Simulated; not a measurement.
# Zn₃In₂S₆: projected density of states

Zn₃In₂S₆ in the trigonal space group P3m1, a = 3.870 Å and c = 18.900 Å. Calculated with the LDA functional (a plane-wave cutoff of 420 eV and 12 × 12 × 2 k-points). The curves are smoothed (Gaussian, σ = 0.1 eV). Zero is the Fermi level. Much of the empty weight without a curve is what the projection leaves unassigned; the run counts them as Zn 4p, though other empty shells have a part in them.

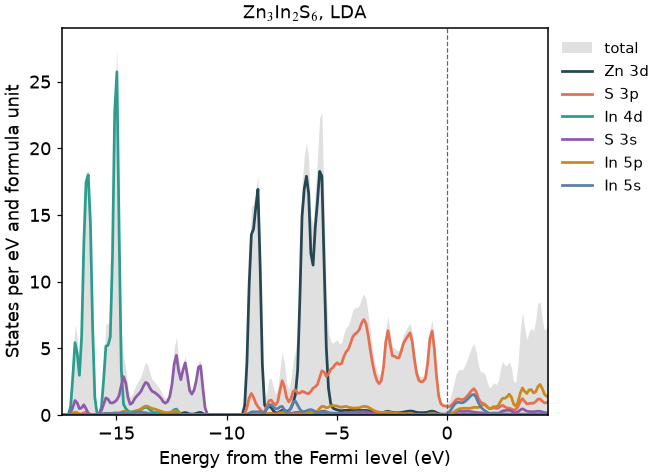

At the Fermi level lie 0.82 states per eV and formula unit, mainly S 3p (64 %) with In 5s (16 %). The highest peak of filled states in the plot, at about −15.0 eV, is nearly all In 4d (90 %).

LDA puts filled localised shells such as In 4d too close to the Fermi level. By the usual oxidation states every shell is full or empty here, so LDA may have closed a gap that the real material has. Spin–orbit coupling is left out; with In it would split and shift some states.

Cost of the run (SCF, fields at the nuclei and DOS, LDA, Zn3In2S6, 11 atoms, k-mesh 12×12×2, cutoff 420 eV, dense mesh 12×12×2): 63 s of wall time on 2 threads of Arm Neoverse V2, shared host.
